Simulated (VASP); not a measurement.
## How strain moves the gap of ZnCu2SnS4

Aim: follow the gap and pressure of ZnCu2SnS4 through compression, expansion and shear. All runs use PBE. The start is a cell from a database of measured crystal structures.

Program: VASP 6.6.1. Level of theory: PBE; plane waves and PAW (Zn, Cu, Sn_d, S). Results are calculated unless marked as measured.

### 1. The starting structure

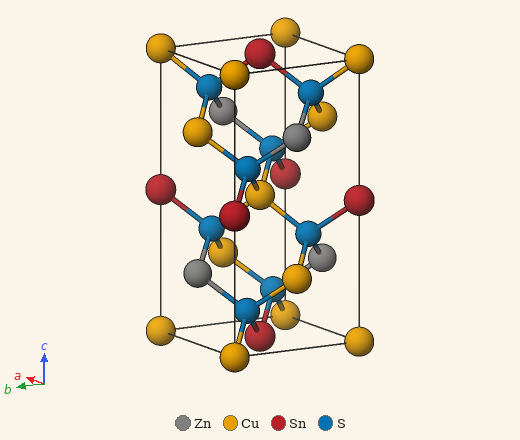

The cell as given, from a free direction (zinc grey, copper orange, tin red, sulfur blue). This picture shows the conventional cell, with its axes. Bonds to atoms that aren't drawn are left out. Some periodic images of atoms are drawn too.

As a file:

```cif
data_structure
_symmetry_space_group_name_H-M 'P 1'
_symmetry_Int_Tables_number 1
_cell_length_a 6.6478
_cell_length_b 6.6478
_cell_length_c 6.6478
_cell_angle_alpha 131.751
_cell_angle_beta 131.751
_cell_angle_gamma 70.622
_cell_volume 160.20
loop_
_atom_site_label
_atom_site_type_symbol
_atom_site_fract_x
_atom_site_fract_y
_atom_site_fract_z
_atom_site_occupancy
Zn1 Zn 0.25000 0.75000 0.50000 1
Cu2 Cu 0.00000 0.00000 0.00000 1
Cu3 Cu 0.75000 0.25000 0.50000 1
Sn4 Sn 0.50000 0.50000 0.00000 1
S5 S 0.37161 0.88441 0.99960 1
S6 S 0.11559 0.11519 0.48720 1
S7 S 0.88481 0.37201 0.00040 1
S8 S 0.62799 0.62839 0.51280 1
```

### 2. Reference run

A single point writes out density, ELF and potential. PBE, the usual starting point, adds the gradient of the density.

Input file INCAR:

```
SYSTEM = ZnCu2SnS4
PREC = Accurate
ENCUT = 400
EDIFF = 1E-06
NELM = 100
ISMEAR = -1
SIGMA = 0.05
LREAL = .FALSE.
ALGO = Normal
GGA = PE
NBANDS = 44
LASPH = .TRUE.
LORBIT = 11
LWAVE = .FALSE.
LCHARG = .TRUE.
ISIF = 2
LELF = .TRUE.
LVHAR = .TRUE.
```

Input file POSCAR:

```
ZnCu2SnS4
1.0
   -2.7171000000      2.7171000000      5.4248000000
    2.7171000000     -2.7171000000      5.4248000000
    2.7171000000      2.7171000000     -5.4248000000
Zn Cu Sn S
1 2 1 4
Direct
    0.2500000000      0.7500000000      0.5000000000
    0.0000000000      0.0000000000      0.0000000000
    0.7500000000      0.2500000000      0.5000000000
    0.5000000000      0.5000000000      0.0000000000
    0.3716100000      0.8844100000      0.9996000000
    0.1155900000      0.1151900000      0.4872000000
    0.8848100000      0.3720100000      0.0004000000
    0.6279900000      0.6283900000      0.5128000000
```

Input file KPOINTS:

```
Automatic mesh
0
Gamma
6 6 6
0 0 0
```

The projector-augmented-wave data sets are Zn, Cu, Sn_d and S (PBE family, release 64).

Started as:

```bash
$ mpirun -np 8 vasp_std
```

The program printed:

```text
[banner, memory and clock lines left out]
running    8 mpi-ranks, on    1 nodes
 distrk:  each k-point on    8 cores,    1 groups
 distr:  one band on    1 cores,    8 groups

 POSCAR found type information on POSCAR ZnCuSnS
 POSCAR found :  4 types and       8 ions
|                                                                             |
|           W    W    AA    RRRRR   N    N  II  N    N   GGGG   !!!           |
|           W    W   A  A   R    R  NN   N  II  NN   N  G    G  !!!           |
|           W    W  A    A  R    R  N N  N  II  N N  N  G       !!!           |
|           W WW W  AAAAAA  RRRRR   N  N N  II  N  N N  G  GGG   !            |
|           WW  WW  A    A  R   R   N   NN  II  N   NN  G    G                |
|           W    W  A    A  R    R  N    N  II  N    N   GGGG   !!!           |
|                                                                             |
|     For optimal performance we recommend to set                             |
|       NCORE = 2 up to number-of-cores-per-socket                            |
|     NCORE specifies how many cores store one orbital (NPAR=cpu/NCORE).      |
|     This setting can greatly improve the performance of VASP for DFT.       |
|     The default, NCORE=1 might be grossly inefficient on modern             |
|     multi-core architectures or massively parallel machines. Do your        |
|     Unfortunately you need to use the default for GW and RPA                |
|     calculations (for HF NCORE is supported but not extensively tested      |
|     yet).                                                                   |
|                                                                             |

 LDA part: xc-table for (Slater+PW92), standard interpolation
|                                                                             |
|           W    W    AA    RRRRR   N    N  II  N    N   GGGG   !!!           |
|           W    W   A  A   R    R  NN   N  II  NN   N  G    G  !!!           |
|           W    W  A    A  R    R  N N  N  II  N N  N  G       !!!           |
|           W WW W  AAAAAA  RRRRR   N  N N  II  N  N N  G  GGG   !            |
|           WW  WW  A    A  R   R   N   NN  II  N   NN  G    G                |
|           W    W  A    A  R    R  N    N  II  N    N   GGGG   !!!           |
|                                                                             |
|     The number of bands has been changed from the values supplied in        |
|     The orbitals not found in the WAVECAR file will be initialized with     |
|     random numbers, which is usually adequate. For correlated               |
|     calculations, however, you should redo the groundstate calculation.     |
|     I found NBANDS = 44. Now, NBANDS = 48.                                  |
|                                                                             |

 POSCAR, INCAR and KPOINTS ok, starting setup
 FFT: planning ... GRIDC
 FFT: planning ... GRID_SOFT
 FFT: planning ... GRID
 WAVECAR not read
 entering main loop
       N       E                     dE             d eps       ncg     rms          rms(c)
DAV:   1     0.667171748345E+03    0.66717E+03   -0.27023E+04  3512   0.160E+03
DAV:   2     0.780646109850E+02   -0.58911E+03   -0.56196E+03  3480   0.448E+02
DAV:   3    -0.271908522484E+02   -0.10526E+03   -0.10255E+03  4208   0.183E+02
DAV:   4    -0.344939617536E+02   -0.73031E+01   -0.72319E+01  4440   0.498E+01
DAV:   5    -0.348800829729E+02   -0.38612E+00   -0.38581E+00  5200   0.121E+01    0.170E+01
DAV:   6    -0.342674175393E+02    0.61267E+00   -0.29304E+01  5376   0.846E+01    0.124E+01
DAV:   7    -0.324163951391E+02    0.18510E+01   -0.93753E+00  4896   0.724E+01    0.816E+00
DAV:   8    -0.326142616945E+02   -0.19787E+00   -0.27438E+00  5424   0.165E+01    0.363E+00
DAV:   9    -0.325198375494E+02    0.94424E-01   -0.91429E-01  4864   0.164E+01    0.771E-01
DAV:  10    -0.325141412803E+02    0.56963E-02   -0.70884E-02  5248   0.485E+00    0.246E-01
DAV:  11    -0.325151082407E+02   -0.96696E-03   -0.11586E-02  5544   0.152E+00    0.213E-01
DAV:  12    -0.325154394294E+02   -0.33119E-03   -0.13841E-03  5504   0.784E-01    0.736E-02
DAV:  13    -0.325155946598E+02   -0.15523E-03   -0.43254E-04  4496   0.208E-01    0.461E-02
DAV:  14    -0.325155868647E+02    0.77950E-05   -0.20869E-04  5264   0.274E-01    0.217E-02
DAV:  15    -0.325155904217E+02   -0.35570E-05   -0.53898E-05  5208   0.123E-01    0.657E-03
DAV:  16    -0.325155924554E+02   -0.20337E-05   -0.69533E-06  4376   0.234E-02    0.281E-03
DAV:  17    -0.325155926376E+02   -0.18216E-06   -0.10185E-06  2848   0.168E-02
   1 F= -.32515593E+02 E0= -.32515429E+02  d E =-.326294E-03
```

Wall time 42 s (8 MPI ranks of Intel Xeon Platinum 8488C (Sapphire Rapids), shared host); peak memory 1.6 GiB; 5.2 min of CPU time.

Lines that name or quote the potential files are left out of all logs, and their timing lines are given in words.

Parts of OUTCAR (step 2):

```text
ion  position               nearest neighbor table
   1  0.250  0.750  0.500-   8 2.33   7 2.33   6 2.33   5 2.33
   2  0.000  0.000  0.000-   5 2.33   8 2.33   7 2.33   6 2.33
   3  0.750  0.250  0.500-   7 2.33   6 2.33   5 2.33   8 2.33
   4  0.500  0.500  0.000-   8 2.41   7 2.41   6 2.41   5 2.41
   5  0.372  0.884  1.000-   1 2.33   2 2.33   3 2.33   4 2.41
   6  0.116  0.115  0.487-   1 2.33   2 2.33   3 2.33   4 2.41
   7  0.885  0.372  0.000-   1 2.33   2 2.33   3 2.33   4 2.41
   8  0.628  0.628  0.513-   1 2.33   2 2.33   3 2.33   4 2.41

  LATTYP: Found a body centered tetragonal cell.
 ALAT       =     5.4342000000
 C/A-ratio  =     1.9965404291

 Subroutine GETGRP returns: Found  4 space group operations
 (whereof  4 operations were pure point group operations)

The static configuration has the point symmetry S_4 .

 Found     36 irreducible k-points:

   k-points           NKPTS =     36   k-points in BZ     NKDIM =     36   number of bands    NBANDS=     48

   dimension x,y,z NGX =    48 NGY =   48 NGZ =   48
   dimension x,y,z NGXF=    96 NGYF=   96 NGZF=   96

   ENCUT  =  400.0 eV  29.40 Ry    5.42 a.u.  10.84 10.84 10.84*2*pi/ulx,y,z

   NELECT =      72.0000    total number of electrons

 k-points in reciprocal lattice and weights: Automatic mesh
   0.00000000  0.00000000  0.00000000       0.005
   0.16666667  0.00000000  0.00000000       0.037
   0.33333333 -0.00000000  0.00000000       0.037
   0.50000000 -0.00000000  0.00000000       0.019
   0.16666667  0.16666667  0.00000000       0.037
   0.33333333  0.16666667  0.00000000       0.037
  -0.33333333 -0.16666667  0.50000000       0.037
   0.50000000  0.16666667  0.00000000       0.037
   0.50000000 -0.16666667 -0.33333333       0.037
[...]
-0.33333333 -0.33333333  0.33333333       0.009
   0.50000000  0.50000000  0.50000000       0.005

 average (electrostatic) potential at core
       1 -34.5927       2 -65.4781       3 -65.4493       4-102.9528       5 -87.1376
       6 -87.1376       7 -87.1376       8 -87.1376

 E-fermi :   5.0564

 k-point     1 :       0.0000    0.0000    0.0000
  band No.  band energies     occupation
    ...
     32       3.3601      2.00000
     33       3.5112      2.00000
     34       4.7869      1.99091
     35       4.7869      1.99091
     36       4.8679      1.95489
     37       5.1867      0.13758
     38       6.9162      0.00000
     39       7.7819      0.00000
     40       8.6822      0.00000
     41       8.6823      0.00000
    ...

 k-point     2 :       0.1667    0.0000    0.0000
  band No.  band energies     occupation
    ...
     32       3.4774      2.00000
     33       3.5774      2.00000
     34       4.2316      2.00000
     35       4.5812      1.99985
     36       4.7611      1.99457
     37       5.8780      0.00000
     38       7.3217      0.00000
     39       7.9799      0.00000
     40       8.4400      0.00000
     41       8.5355      0.00000
    ...

 k-point     3 :       0.3333   -0.0000    0.0000
  band No.  band energies     occupation
    ...
     32       3.5539      2.00000
     33       3.6663      2.00000
     34       3.9409      2.00000
     35       4.1530      2.00000
     36       4.5496      1.99992
     37       6.4472      0.00000
     38       7.8907      0.00000
     39       8.2022      0.00000
     40       8.3408      0.00000
     41       8.8641      0.00000
    ...

  Total        1.9822132      1.9822132      1.8752254      0.0000001      0.0000000      0.0000000
  in kB       19.8246708     19.8246708     18.7546557      0.0000007      0.0000000      0.0000000
  external PRESSURE =      19.4679991 kB  Pullay stress =       0.0000000 kB

  energy-cutoff  :      400.00
  volume of cell :      160.20
      direct lattice vectors                 reciprocal lattice vectors
    -2.717100000  2.717100000  5.424800000     0.000000000  0.184019727  0.092169297
     2.717100000 -2.717100000  5.424800000     0.184019727  0.000000000  0.092169297
     2.717100000  2.717100000 -5.424800000     0.184019727  0.184019727  0.000000000

 POSITION                                       TOTAL-FORCE (eV/Angst)
 -----------------------------------------------------------------------------------
      2.71710      0.00000      2.71240        -0.000000      0.000000     -0.000000
      0.00000      0.00000      0.00000        -0.000000      0.000000     -0.000000
      0.00000      2.71710      2.71240        -0.000000      0.000000      0.000000
      0.00000      0.00000      5.42480        -0.000000      0.000000     -0.000000
      4.10934      1.32268      1.39103         0.531472     -0.141321      0.184919
      1.32268      1.32486     -1.39103        -0.141321     -0.531472     -0.184919
     -1.39224      1.39442      6.81583        -0.531472      0.141321      0.184919
      1.39442      1.39224      4.03377         0.141321      0.531472     -0.184919
 -----------------------------------------------------------------------------------
    total drift:                                0.000020      0.000019      0.000023

  FREE ENERGIE OF THE ION-ELECTRON SYSTEM (eV)
  ---------------------------------------------------
  free  energy   TOTEN  =       -32.5155926376 eV

  energy  without entropy=      -32.5152663434  energy(sigma->0) =      -32.51542949

 total charge
# of ion       s       p       d       tot
------------------------------------------
    1        0.531   0.482   9.799  10.812
    2        0.354   0.344   9.269   9.966
    3        0.353   0.343   9.270   9.966
    4        1.100   1.131  10.116  12.347
    5        1.327   2.389   0.000   3.716
    6        1.327   2.389   0.000   3.716
    7        1.327   2.389   0.000   3.716
    8        1.327   2.389   0.000   3.716
--------------------------------------------------
tot          7.647  11.855  38.454  57.956

[... 3 further parts left out ...]
```

The gap is read on the k-mesh alone, so it is an upper bound where the band edges lie off the mesh.

Numbers from this step:

```yaml
scf_cycles: 17
electrons: 72
bands: 48
irreducible_k_points: 36
symmetry_operations: 4
free_energy_toten: -32.52 eV
energy_at_zero_smearing: -32.52 eV
fermi_energy: 5.056 eV
pressure: 1.947 GPa
metallic: no
valence_top_at_k: 0, 0, 0
conduction_bottom_at_k: 0, 0, 0
least_direct_gap_at_k: 0, 0, 0
gap_on_the_k_mesh: 0.3188 eV
least_direct_gap_on_the_k_mesh: 0.3188 eV
```

Force by atom:

```
atom  x (eV/Å)  y (eV/Å)  z (eV/Å)   size
 Zn1     0.000     0.000     0.000  0.000
 Cu2     0.000     0.000     0.000  0.000
 Cu3     0.000     0.000     0.000  0.000
 Sn4     0.000     0.000     0.000  0.000
  S5     0.531    -0.141     0.185  0.580
  S6    -0.141    -0.531    -0.185  0.580
  S7    -0.531     0.141     0.185  0.580
  S8     0.141     0.531    -0.185  0.580
```

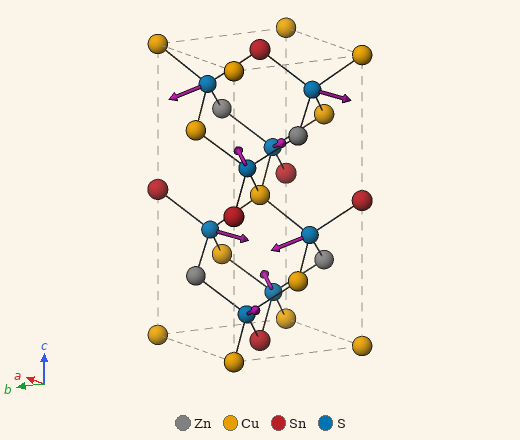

Force as arrows, the longest 0.580 eV/Å. Bonds to atoms that aren't drawn are left out. Some periodic images of atoms are drawn too.

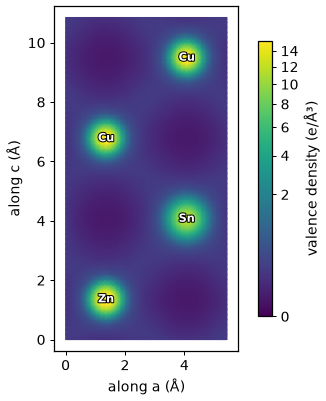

Valence density in the ac plane of the conventional cell at fractional y = 0.000, with atoms of Zn and Cu and Sn within 0.2 Å of it. It is the smooth field of the valence electrons, not physical close to the nuclei. The map starts off the cell's origin, so that atoms lie inside it. The colour scale is stretched toward low values.

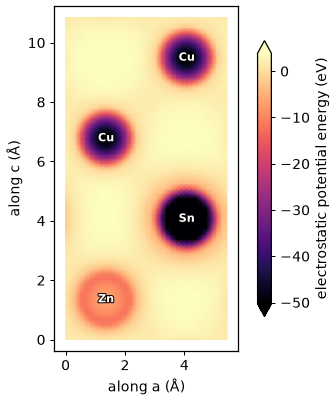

Electrostatic potential energy in the ac plane of the conventional cell at fractional y = 0.000, with atoms of Zn and Cu and Sn within 0.2 Å of it. With pseudopotentials it is smooth inside the atoms' cores, unlike the true potential. The map starts off the cell's origin, so that atoms lie inside it.

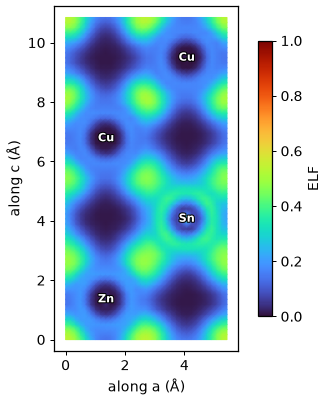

ELF in the ac plane of the conventional cell at fractional y = 0.000, with atoms of Zn and Cu and Sn within 0.2 Å of it. It is the smooth field of the valence electrons, not physical close to the nuclei. The map starts off the cell's origin, so that atoms lie inside it.

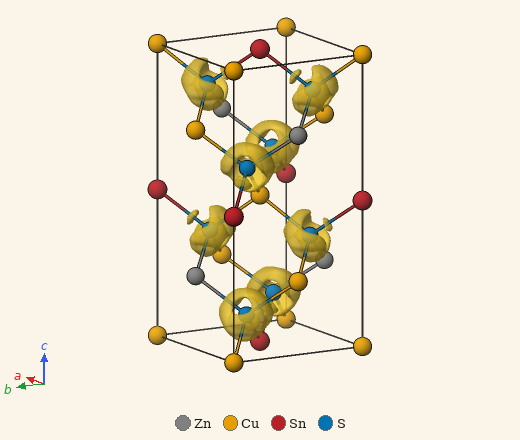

Surface of ELF = 0.82. Bonds to atoms that aren't drawn are left out.

The pressure is 1.95 GPa and the largest force 0.580 eV/Å, so the cell is not at a minimum at these settings.

(Part 1 of 5 ends here.)

[Lines on the potential files, build, host, timing and source positions are cut from VASP's logs without a mark.]

[Logs are printed without paths, hosts, clocks, repeated set-up lines and the standing remarks that a program may print on its own settings, such as how far it seeks lower states.]

[Hosts, paths, dates, database ids (printed as entryN), source tags and the programs' standing remarks are cut or masked in the printed files.]

[A measured line is paired with the nearest computed mode of its activity, which favours agreement.]

[In band tables of VASP the shares of atoms and orbitals are scaled to a sum of 1 inside the atoms' spheres.]
